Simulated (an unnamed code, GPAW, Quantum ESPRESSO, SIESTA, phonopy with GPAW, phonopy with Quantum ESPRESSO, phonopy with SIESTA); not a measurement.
## MgO (Periclase): modes at Γ in several programs

Is this structure of MgO (Periclase) stable at the zone centre, and do the programs agree?

Main program and level: unnamed code; DFT PBE, scalar-relativistic, plane waves, PAW (first level).

**What experiment says.**

“Infrared Optical Properties of Ferropericlase (Mg1-xFexO): Experiment and Theory” (2007, arxiv:0704.2267) quotes from earlier work for MgO, rocksalt (bulk crystal): lattice constant a (cubic lattice constant) 4.212 Å [literature value, temperature not stated]; ε∞ (high-frequency dielectric constant) 2.95 ± 0.1 at 295 K; infrared mode (TO phonon at Gamma (T1u)) 396.5 cm⁻¹ at 295 K.

“Electronic structure of alkaline earth and post-transition metal oxides” (2009, arxiv:0908.1581) quotes from earlier work for MgO, rocksalt (bulk crystal): band gap (literature experimental gap) 7.83 eV [Literature value based on experiment; other listed experimental values range from 7.7 to …].

The database entry behind the starting cell differs from later determinations by our own check (about 0.1 % long), so it need not match the best structure at ambient conditions.

## 1. The starting structure

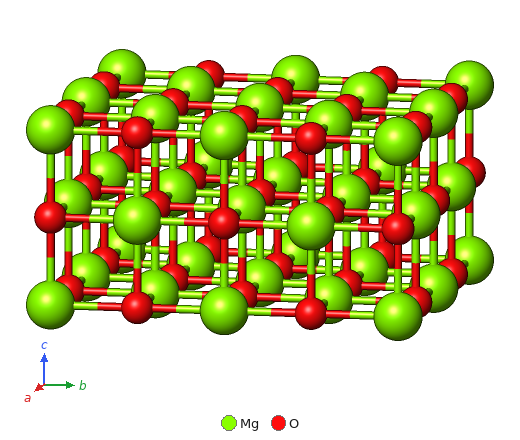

The starting structure, seen slightly off an axis (magnesium green, oxygen red). 2×2×1 cells are drawn. This picture shows the conventional cell, with its axes. Some periodic images of atoms are drawn too.

## 2. A first look

A cheap run with smearing and empty bands tells whether the crystal has a gap, which sets the smearing width and the k meshes later on.

input.yaml reads:

```yaml
crystal:
  lattice:
    - [-2.1085, 0.0, 2.1085]
    - [0.0, 2.1085, 2.1085]
    - [-2.1085, 2.1085, 0.0]
  atoms:
    - { symbol: Mg, position: [0.0, 0.0, 0.0] }
    - { symbol: O, position: [0.5, 0.5, 0.5] }
kpoints:
  mp_grid: { grid: [8, 8, 8] }
hamiltonian:
  xc: pbe
scf:
  occupations: { method: gaussian, width: 0.1 }
output:
  forces: true
  stress: true
  eigenvalues: true
```

Launch:

```bash
$ dft run input.yaml --threads 2 --pin off --max-ram 5120MiB --backend cpu --events-out ev --progress --plain --runs-dir out
```

Numbers of over 12 decimals in the logs are rounded to 6 here.

Log:

```text
Engine: dft, x86_64-unknown-linux-gnu
Pseudopotentials: kind: paw
Pseudopotential: Mg, paw, valence charge 10, recommended cutoff 420 eV (normal), Mg.paw
Pseudopotential: O, paw, valence charge 6, recommended cutoff 420 eV (normal), O.paw
Functional definition: PBE
  parameter kappa = 0.804
  parameter beta = 0.066725
  exchange = pbe_x(kappa = kappa, mu = beta*pi^2/3)
  correlation = pbe_c(beta = beta)
Crystal: 2 atoms, lattice volume = 18.748 Å³
Basis set: ecut = 420 eV, 339 PW (Γ), exchange–correlation on 40×40×40 points (8 copies of the dense FFT grid, shifted against one another)
Bands: 12, of which v1, the nominal top of the filled ones, is band 8 counted from 1 (7 counted from 0)
Symmetry: 48 space group operations
Space group: Fm-3m (ITA 225), of the structure as read, at distance tolerance 2.7e-5 Å
k-points: 29 of 512
Non-local potential: Mg, projectors of the file, l = 0: 3, l = 1: 2, l = 2: 1
[...]
E_aug_tail   = 0.002520  (compensation charges beyond the density's cutoff)
  E_ewald      = -1287.856876
  E_smearing   = -0.000000  (= −TS)
  E_closure    = 0.000000  (closes the sum)
  Σ components = -2494.132682   (vs F -2494.132682, Δ=0.00e0)
--- Forces (eV/Å), atoms counted from 1 ---
  atom   1  Mg     0.00000000    -0.00000000    -0.00000000
  atom   2  O     -0.00000000    -0.00000000     0.00000000
  max |Σ_I F_I| component: 2.27e-29 eV/Å
--- Stress (GPa, compression-positive) ---
        4.090902       0.000000      -0.000000
        0.000000       4.090902       0.000000
       -0.000000       0.000000       4.090902
  P = ⅓ Tr σ = 4.0909 GPa (40.909 kbar)
--- Band table (eV; the first three rows and the last of 29) ---
  k-point 0: bands = [... 4 lower, -9.1430, 8.0914, 8.0914, 8.0914, 12.8004, 23.8927, 23.8927, 23.8927]
  k-point 1: bands = [... 4 lower, -8.9756, 7.1410, 7.9891, 7.9891, 13.7133, 22.2083, 24.2477, 24.2477]
  k-point 2: bands = [... 4 lower, -8.5420, 5.4464, 7.7544, 7.7544, 15.1632, 20.6567, 24.7386, 24.7386]
  k-point 28: bands = [... 4 lower, -7.5522, 5.1702, 5.1702, 6.3330, 19.7290, 19.7290, 20.2311, 23.5853]
[key lines of the parts left out:]
SCF converged after 6 iterations
Free energy (F): -2494.132682 eV
Fermi energy:    10.447071 eV
```

Wall time 0.33 s (2 threads of Intel Xeon Platinum 8488C (Sapphire Rapids), shared host); peak memory 0.3 GiB.

Worked out from the results:

| Quantity | Value |
| --- | --- |
| pressure | 4.091 GPa |
| gap on the k-mesh | 4.709 eV |
| volume per atom | 9.374 Å³ |

A gap of 4.7 eV opens on this mesh, so the crystal is taken as an insulator; the start stands at 4.1 GPa.

## 3. Relaxing the cell and atoms

Harmonic phonons need atoms free of forces, and the cell at zero pressure is wanted, so the reference level first brings cell and atoms to rest.

input.yaml, the sections that differ from step 2:

```yaml
scf:
  occupations: { method: gaussian, width: 0.02 }
output:
  forces: true
  stress: true
  eigenvalues: true
  write_density: true
  write_potential: true
  elf: true
  volumetric_format: npy
relax:
  adjacent_minimum: "off"
  f_tol: 0.005
  max_steps: 80
  cell: { stress_tol: 0.05 }
# crystal, kpoints, hamiltonian: as in step 2
```

Log:

```text
[...]
Crystal: 2 atoms, lattice volume = 18.748 Å³
Basis set: ecut = 420 eV, 339 PW (Γ), exchange–correlation on 40×40×40 points (8 copies of the dense FFT grid, shifted against one another)
Bands: 12, of which v1, the nominal top of the filled ones, is band 8 counted from 1 (7 counted from 0)
Symmetry: 48 space group operations
[...]
k-points: 29 of 512
[...]
SCF iter   1: F=—  HF=-2494.131959 eV  |F-HF|=—  |Δ(HF+E_count)|=         —  Δρ=6.19e-4  dr2=1.54e-5  ethr=1.77e-3  ⟨swp⟩=5.9  Hψ=2055  notcnv=0
[...]
SCF iter   6: F=-2494.132682 eV  HF=-2494.132682 eV  |F-HF|=1.15e-8  |Δ(HF+E_count)|=   1.55e-8  Δρ=9.53e-6  dr2=1.03e-8  ethr=2.10e-10  ⟨swp⟩=4.8  Hψ=1800  notcnv=0
SCF 1 converged in 6 iterations: F = -2494.132682 eV  dr2 = 1.03e-8
[...]
relax step   1: F+E_penalty+E_count = -2494.13268190 eV  Δ(F+E_penalty+E_count) = +0.000e0 eV  max|allowed force component| = 1.143e-29 eV/Å  Δτ_max = 0.0000 Å  P = +4.091 GPa  Ω = 18.748 Å³  (6 SCF iters, dr2 threshold 1.00e-7 eV, accepted)
[...]
relax step   2: F+E_penalty+E_count = -2494.13595716 eV  Δ(F+E_penalty+E_count) = -3.275e-3 eV  max|allowed force component| = 8.957e-30 eV/Å  Δτ_max = 0.0000 Å  P = +2.242 GPa  Ω = 18.953 Å³  energy of the carried Pulay correction = -7.707e-4 eV  (6 SCF iters, dr2 threshold 2.00e-7 eV, accepted)
[...]
relax step   4: F+E_penalty+E_count = -2494.13680339 eV  Δ(F+E_penalty+E_count) = +2.776e-5 eV  max|allowed force component| = 8.825e-30 eV/Å  Δτ_max = 0.0000 Å  P = +0.001 GPa  Ω = 19.216 Å³  energy of the carried Pulay correction = -1.746e-3 eV  (6 SCF iters, accepted)
[...]
relax step   6: F+E_penalty+E_count = -2494.13881202 eV  Δ(F+E_penalty+E_count) = +8.049e-5 eV  max|allowed force component| = 3.731e-30 eV/Å  Δτ_max = 0.0000 Å  P = +0.008 GPa  Ω = 19.242 Å³  energy of the carried Pulay correction = -9.825e-5 eV  (6 SCF iters, dr2 threshold 1.13e-7 eV, accepted)
[...]
relax step   7: F+E_penalty+E_count = -2494.13883854 eV  Δ(F+E_penalty+E_count) = -2.652e-5 eV  max|allowed force component| = 8.554e-30 eV/Å  Δτ_max = 0.0000 Å  P = +0.012 GPa  Ω = 19.242 Å³  stress off target by 1.17e-2 GPa  SCF on the basis re-selected at this cell (its energy is not comparable with the rows above)  (8 SCF iters)
[...]
SCF converged after 8 iterations
Free energy (F): -2494.138839 eV
[...]
Internal energy: -2494.138839 eV  (E = F + TS)
E sigma→0 (E₀):  -2494.138839 eV
Fermi energy:    10.005200 eV
[...]
--- Stress (GPa, compression-positive) ---
        0.011690       0.000000      -0.000000
        0.000000       0.011690      -0.000000
       -0.000000      -0.000000       0.011690
  P = ⅓ Tr σ = 0.0117 GPa (0.117 kbar)
--- Band table (eV; the first three rows and the last of 29) ---
  k-point 0: bands = [... 4 lower, -9.3309, 7.7745, 7.7745, 7.7745, 12.2358, 23.4252, 23.4252, 23.4252]
  k-point 1: bands = [... 4 lower, -9.1714, 6.8327, 7.6764, 7.6764, 13.1519, 21.7500, 23.7648, 23.7648]
  k-point 2: bands = [... 4 lower, -8.7589, 5.1768, 7.4517, 7.4517, 14.6109, 20.1724, 24.2047, 24.2047]
  k-point 28: bands = [... 4 lower, -7.8182, 4.9322, 4.9322, 6.0620, 19.2344, 19.2344, 19.6017, 22.9269]
--- Relaxed structure (5 steps of the walk, 5 accepted, 2 SCFs on fresh bases) ---
  F+E_penalty+E_count = -2494.13883854 eV   max|allowed force component| = 8.554e-30 eV/Å   (the final SCF, on the basis selected at the relaxed cell)
  cell:  # Å, volume = 19.2417 Å³
    - [-2.126856, 0, 2.126856]
    - [0, 2.126856, 2.126856]
    - [-2.126856, 2.126856, 0]
  atoms:
    - { symbol: Mg, position: [0, 0, 0] }
    - { symbol: O, position: [0.5, 0.5, 0.5] }
```

Elapsed: 2.8 s, on 2 threads; peak memory 0.33 GiB; 4.8 s of CPU time.

Relaxation path:

```tsv
step	energy less that of the first step (eV)	largest force component (eV/Å)	pressure (GPa)	volume (Å³)
1	0.0000	0.0000	4.09	18.75
2	-0.0033	0.0000	2.24	18.95
3	-0.0041	0.0000	0.07	19.21
4	-0.0041	0.0000	0.00	19.22
5*	-0.0062	0.0000	0.21	19.22
6	-0.0061	0.0000	0.01	19.24
7*	-0.0062	0.0000	0.01	19.24
```

Relaxation steps marked * repeat the geometry before them on a plane-wave basis chosen anew for their cell, so energy and pressure can jump there.

Forces are held to the 48 operations that the run works with; a distortion that breaks them can't arise in this run.

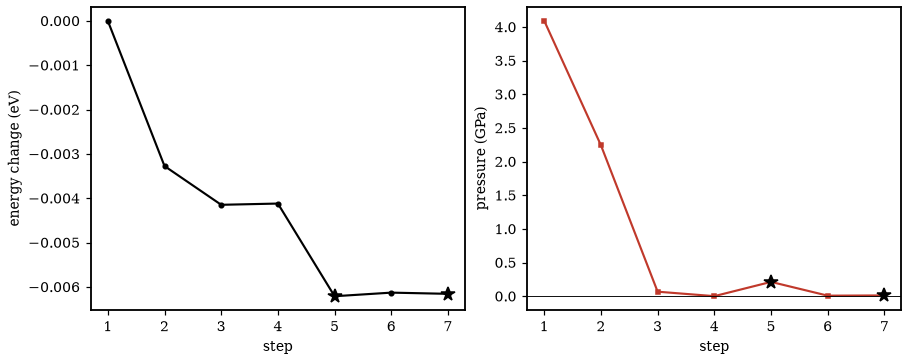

Energy and pressure along the relaxation. Stars mark steps on a basis chosen anew.

```tsv
conventional cell, symmetrised	before	after	change
a (Å)	4.217	4.254	+0.9 %
b (Å)	4.217	4.254	+0.9 %
c (Å)	4.217	4.254	+0.9 %
volume (Å³/atom)	9.37	9.62	+2.6 %
```

The relaxed structure:

```xyz
2
Lattice="-2.1269 0.0000 2.1269 0.0000 2.1269 2.1269 -2.1269 2.1269 0.0000" Properties=species:S:1:pos:R:3 pbc="T T T"
Mg    0.0000    0.0000    0.0000
O    -2.1269    2.1269    2.1269
```

Numbers from this step:

| Property | Result |
| --- | --- |
| pressure | 0.01169 GPa |
| gap on the k-mesh | 4.461 eV |
| volume per atom | 9.621 Å³ |

## 4. Tight relaxation

Linear response wants forces and stress near zero, so the relaxation is tightened. Mesh or smearing change with it, which can move the cell a little.

input.yaml reads:

```yaml
crystal:
  lattice:
    - [-2.1268562727, 0.0, 2.1268562727]
    - [0.0, 2.1268562727, 2.1268562727]
    - [-2.1268562727, 2.1268562727, 0.0]
  atoms:
    - { symbol: Mg, position: [0.0, 0.0, 0.0] }
    - { symbol: O, position: [0.5, 0.5, 0.5] }
kpoints:
  mp_grid: { grid: [8, 8, 8] }
hamiltonian:
  xc: pbe
scf:
  occupations: { method: fixed }
output:
  forces: true
  stress: true
  eigenvalues: true
relax:
  adjacent_minimum: "off"
  f_tol: 0.001
  max_steps: 60
  cell: { stress_tol: 0.01 }
```

Log:

```text
[...]
Crystal: 2 atoms, lattice volume = 19.242 Å³
Basis set: ecut = 420 eV, 339 PW (Γ), exchange–correlation on 48×48×48 points (8 copies of the dense FFT grid, shifted against one another)
Bands: 12, of which v1, the nominal top of the filled ones, is band 8 counted from 1 (7 counted from 0)
Symmetry: 48 space group operations
[...]
k-points: 29 of 512
[...]
SCF iter   1: F=—  HF=-2494.138885 eV  |F-HF|=—  |Δ(HF+E_count)|=         —  Δρ=6.90e-4  dr2=4.07e-5  ethr=1.77e-3  ⟨swp⟩=4.6  Hψ=1810  notcnv=0  defer=46
[...]
SCF iter   6: F=-2494.138839 eV  HF=-2494.138839 eV  |F-HF|=3.31e-8  |Δ(HF+E_count)|=   7.87e-8  Δρ=1.61e-5  dr2=3.97e-8  ethr=6.25e-10  ⟨swp⟩=6.2  Hψ=1664  notcnv=0
SCF 1 converged in 6 iterations: F = -2494.138839 eV  dr2 = 3.97e-8
[...]
relax step   1: F+E_penalty+E_count = -2494.13883852 eV  Δ(F+E_penalty+E_count) = +0.000e0 eV  max|allowed force component| = 9.171e-30 eV/Å  Δτ_max = 0.0000 Å  P = +0.011 GPa  Ω = 19.242 Å³  (6 SCF iters, dr2 threshold 1.00e-7 eV, accepted)
[...]
relax step   2: F+E_penalty+E_count = -2494.13883627 eV  Δ(F+E_penalty+E_count) = +2.246e-6 eV  max|allowed force component| = 2.616e-29 eV/Å  Δτ_max = 0.0000 Å  P = +0.007 GPa  Ω = 19.242 Å³  energy of the carried Pulay correction = -2.302e-6 eV  (3 SCF iters, dr2 threshold 2.87e-10 eV, accepted)
[...]
relax step   3: F+E_penalty+E_count = -2494.13883627 eV  Δ(F+E_penalty+E_count) = -6.003e-11 eV  max|allowed force component| = 3.359e-29 eV/Å  Δτ_max = 0.0000 Å  P = +0.007 GPa  Ω = 19.242 Å³  stress off target by 7.01e-3 GPa  SCF on the basis re-selected at this cell (its energy is not comparable with the rows above)  (7 SCF iters)
[...]
SCF converged after 7 iterations
Free energy (F): -2494.138836 eV
[...]
Internal energy: -2494.138836 eV  (E = F + TS)
E sigma→0 (E₀):  -2494.138836 eV
Fermi energy:    7.774143 eV
[...]
--- Stress (GPa, compression-positive) ---
        0.007011       0.000000       0.000000
       -0.000000       0.007011      -0.000000
        0.000000      -0.000000       0.007011
  P = ⅓ Tr σ = 0.0070 GPa (0.070 kbar)
--- Band table (eV; the first three rows and the last of 29) ---
  k-point 0: bands = [... 4 lower, -9.3312, 7.7741, 7.7741, 7.7741, 12.2351, 23.4247, 23.4247, 23.4247]
  k-point 1: bands = [... 4 lower, -9.1716, 6.8324, 7.6760, 7.6760, 13.1512, 21.7495, 23.7642, 23.7642]
  k-point 2: bands = [... 4 lower, -8.7592, 5.1765, 7.4514, 7.4514, 14.6102, 20.1718, 24.2041, 24.2041]
  k-point 28: bands = [... 4 lower, -7.8185, 4.9319, 4.9319, 6.0617, 19.2338, 19.2338, 19.6009, 22.9261]
--- Relaxed structure (2 steps of the walk, 2 accepted, 1 SCFs on fresh bases) ---
[...]
cell:  # Å, volume = 19.2423 Å³
    - [-2.126878, 0, 2.126878]
    - [0, 2.126878, 2.126878]
    - [-2.126878, 2.126878, 0]
  atoms:
    - { symbol: Mg, position: [0, 0, 0] }
    - { symbol: O, position: [0.500000, 0.500000, 0.500000] }
```

The job ended after 1.1 s (2 threads; peak memory 0.33 GiB; 1.8 s of CPU time).

Little changed from the start: no atom moved by 0.005 Å and no cell edge by 0.1 %.

Numbers from this step:

- pressure: 0.007011 GPa

The pressure is down to 0.007 GPa, small enough for phonons.

## 5. Reference phonons by linear response

Linear response needs no supercell and no finite shift, so it serves as the reference. The response to a field is asked too, for the Born charges and infrared strengths.

input.yaml, the sections that differ from step 4:

```yaml
crystal:
  lattice:
    - [-2.1268783864, 0.0, 2.1268783864]
    - [0.0, 2.1268783864, 2.1268783864]
    - [-2.1268783864, 2.1268783864, 0.0]
  atoms:
    - { symbol: Mg, position: [0.0, 0.0, 0.0] }
    - { symbol: O, position: [0.5, 0.5, 0.5] }
output:
  eigenvalues: true
phonons:
  method: dfpt
  dielectric: true
  rigid_motions: translations
# kpoints, hamiltonian, scf: as in step 4
# relax: removed
```

Log:

```text
[...]
Crystal: 2 atoms, lattice volume = 19.242 Å³
Basis set: ecut = 420 eV, 339 PW (Γ), exchange–correlation on 48×48×48 points (8 copies of the dense FFT grid, shifted against one another)
Bands: 12, of which v1, the nominal top of the filled ones, is band 8 counted from 1 (7 counted from 0)
Symmetry: 48 space group operations
k-points: 59 of 512 (irreducible under 8 space group operations, time reversal used)
[...]
SCF iter   1: F=—  HF=-2494.138830 eV  |F-HF|=—  |Δ(HF+E_count)|=         —  Δρ=6.07e-4  dr2=2.30e-5  ethr=1.77e-3  ⟨swp⟩=4.7  Hψ=3683  notcnv=0  defer=96
[...]
SCF iter   8: F=-2494.138836 eV  HF=-2494.138836 eV  |F-HF|=8.64e-12  |Δ(HF+E_count)|=  1.66e-10  Δρ=2.44e-7  dr2=8.76e-12  ethr=1.00e-12  ⟨swp⟩=7.9  Hψ=3847  notcnv=0
SCF 1 converged in 8 iterations: F = -2494.138836 eV  dr2 = 8.76e-12
[...]
DFPT response loops at Γ: preconditioner auto → none (the input reference at scf.mixing.eps_inf says where Resta's filter doesn't serve); β = 0.50; Broyden in place of MSR1
── the response to a field inside a basis, on 8×8×8 k-points: an SCF that follows is theirs, and a resumed run solves both again ──
Bands: 9, of which v1, the nominal top of the filled ones, is band 8 counted from 1 (7 counted from 0)
k-points: 60 of 512 (irreducible under 12 space group operations)
[...]
Eigensolver: Dense (60 Hₖ)
SCF iter   1: F=—  HF=-2494.141842 eV  |F-HF|=—  |Δ(HF+E_count)|=         —  Δρ=7.45e-4  dr2=1.55e-5  ethr=1.00e-1
[...]
SCF iter   4: F=-2494.141860 eV  HF=-2494.141860 eV  |F-HF|=1.03e-8  |Δ(HF+E_count)|=   9.56e-7  Δρ=1.11e-5  dr2=5.55e-9  ethr=6.14e-9
SCF 1 converged in 4 iterations: F = -2494.141860 eV  dr2 = 5.55e-9
[...]
SCF converged after 8 iterations
Free energy (F): -2494.138836 eV
[...]
Internal energy: -2494.138836 eV  (E = F + TS)
E sigma→0 (E₀):  -2494.138836 eV
Fermi energy:    7.774140 eV
[...]
--- Band table (eV; the first three rows and the last of 59) ---
  k-point 0: bands = [... 4 lower, -9.3312, 7.7741, 7.7741, 7.7741, 12.2351, 23.4247, 23.4247, 23.4247]
  k-point 1: bands = [... 4 lower, -9.1716, 6.8324, 7.6760, 7.6760, 13.1512, 21.7495, 23.7642, 23.7642]
  k-point 2: bands = [... 4 lower, -8.7592, 5.1765, 7.4514, 7.4514, 14.6102, 20.1718, 24.2041, 24.2041]
  k-point 58: bands = [... 4 lower, -7.8772, 3.8404, 6.4742, 6.4742, 16.8811, 17.4489, 20.5707, 26.3214]
--- Phonons (Γ-DFPT): 2 representative perturbations + reference, on 59 of 512 k-points (Σ response iterations 7) ---
  k mesh reduced under 8 symmetry operations, with k and −k counted as one. Each operation leaves every solved perturbation unchanged. A smaller set is not considered because the run solves the response to a homogeneous field
  ASR residual: 1.860e-4 → 0.000e0 eV/Å²; symmetrization residual: 1.836e-6 eV/Å²
  ASR residual per site (eV/Å²): 5.39e-5 1.86e-4
  Γ frequencies (cm⁻¹): 0.00 0.00 0.00 364.74 364.74 364.74
  ε∞ (high-frequency dielectric tensor):
        3.241123     0.000000     0.000000
        0.000000     3.241123     0.000000
        0.000000     0.000000     3.241123
  ε⁰ (static dielectric tensor: ions relaxed, cell fixed):
       11.196047     0.000000    -0.000000
        0.000000    11.196047     0.000000
       -0.000000     0.000000    11.196047
  ε⁰ − ε∞ (ionic part):
        7.954924    -0.000000    -0.000000
       -0.000000     7.954924     0.000000
       -0.000000     0.000000     7.954924
  softest optical mode at Γ: 364.74 cm⁻¹; the repairs (sum rule, projections) moved no ω² at Γ by more than (1.83 cm⁻¹)²
  Born effective charges Z* (e; rows j = field, columns β = displacement):
    site 0:
         1.99820   -0.00000   -0.00000
         0.00000    1.99820    0.00000
        -0.00000   -0.00000    1.99820
    site 1:
        -1.99820    0.00000    0.00000
        -0.00000   -1.99820   -0.00000
         0.00000    0.00000   -1.99820
  Z* charge neutrality: 6.101e-4 e pre-enforcement
  solved inside a basis spanned on kpoints, on 8×8×8 k-points, its susceptibility summed on 12×12×12: ε∞ is read to err by 7.2e-3, Z* by 1.1e-2 e (field_mesh: kpoints solves on kpoints); Z* is corrected for what the basis lacks
  optical modes at Γ without the LO–TO term, one row a degenerate level:
      ω (cm⁻¹)  modes    IR ((D/Å)²/amu)
        364.74      3            28.6431
  optical modes at Γ + LO–TO along q̂ = [1.0000, 0.0000, 0.0000]:
      ω (cm⁻¹)  modes    IR ((D/Å)²/amu)
        364.74      2            19.0954
        677.90      1             9.5477
  optical modes at Γ + LO–TO along q̂ = [0.0000, 1.0000, 0.0000]:
      ω (cm⁻¹)  modes    IR ((D/Å)²/amu)
        364.74      2            19.0954
        677.90      1             9.5477
  optical modes at Γ + LO–TO along q̂ = [0.0000, 0.0000, 1.0000]:
      ω (cm⁻¹)  modes    IR ((D/Å)²/amu)
        364.74      2            19.0954
        677.90      1             9.5477
```

The job ended after 8.7 s (2 threads; peak memory 0.43 GiB; 16 s of CPU time).

Worked out from the results:

```
sum-rule residual before enforcement             : 1.86e-4 eV/Å²
miss of the charge sum rule                      : 6.10e-4 e
estimated error of the dielectric tensor         : 0.007199
estimated error of the Born charges              : 0.01087 e
highest optical zone-centre mode (no LO-TO term) : 364.7 cm⁻¹
lowest optical zone-centre mode                  : 364.7 cm⁻¹
mean high-frequency dielectric constant          : 3.241
largest Born charge in size (third of the trace) : 1.998 e
mean static dielectric constant                  : 11.20
highest mode moved by the LO-TO term             : 677.9 cm⁻¹
```

No LO-TO term; unit eigenvectors of the mass-weighted matrix. Modes at Γ, with each element's share of the kinetic energy:

```tsv
mode	frequency (cm⁻¹)	symmetry	Mg %	O %
1	0.0	T1u	60	40
2	0.0	T1u	60	40
3	0.0	T1u	60	40
4	364.7	T1u	40	60
5	364.7	T1u	40	60
6	364.7	T1u	40	60
```

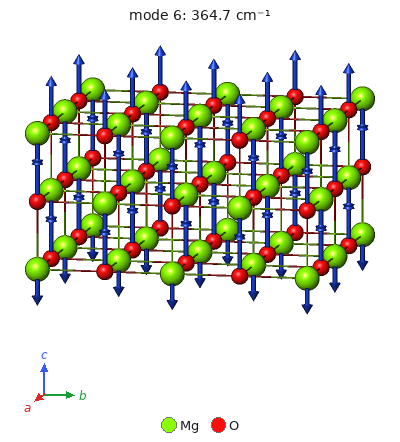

Displacement patterns of mode 6 at Γ; arrows are exaggerated. 2×2×1 conventional cells are drawn. Some periodic images of atoms are drawn too.

Transverse modes. Infrared lines, with heights relative to the strongest:

```tsv
position (cm⁻¹)	label	IR intensity ((D/Å)²/amu), degenerate modes summed, relative
365	T1u	100
```

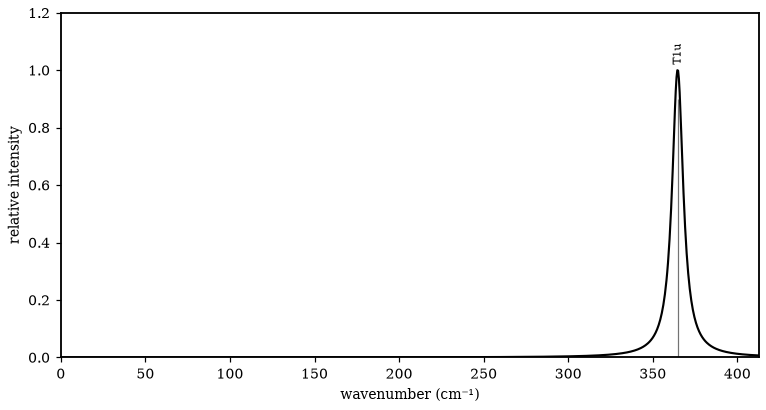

The infrared spectrum, broadened with Lorentzians of width 8 cm⁻¹; bars mark the lines.

The lowest optical mode at Γ lies at 365 cm⁻¹.

(Continued in part 2 of 3.)

[Host names and launcher messages were left out of these logs when they were recorded.]

[Logs are printed without paths, hosts, clocks, repeated set-up lines and the standing remarks that a program may print on its own settings, such as how far it seeks lower states.]

[Hosts, paths, dates, database ids (printed as entryN), source tags and the programs' standing remarks are cut or masked in the printed files.]

[This study's Quantum ESPRESSO runs used version 7.5.]
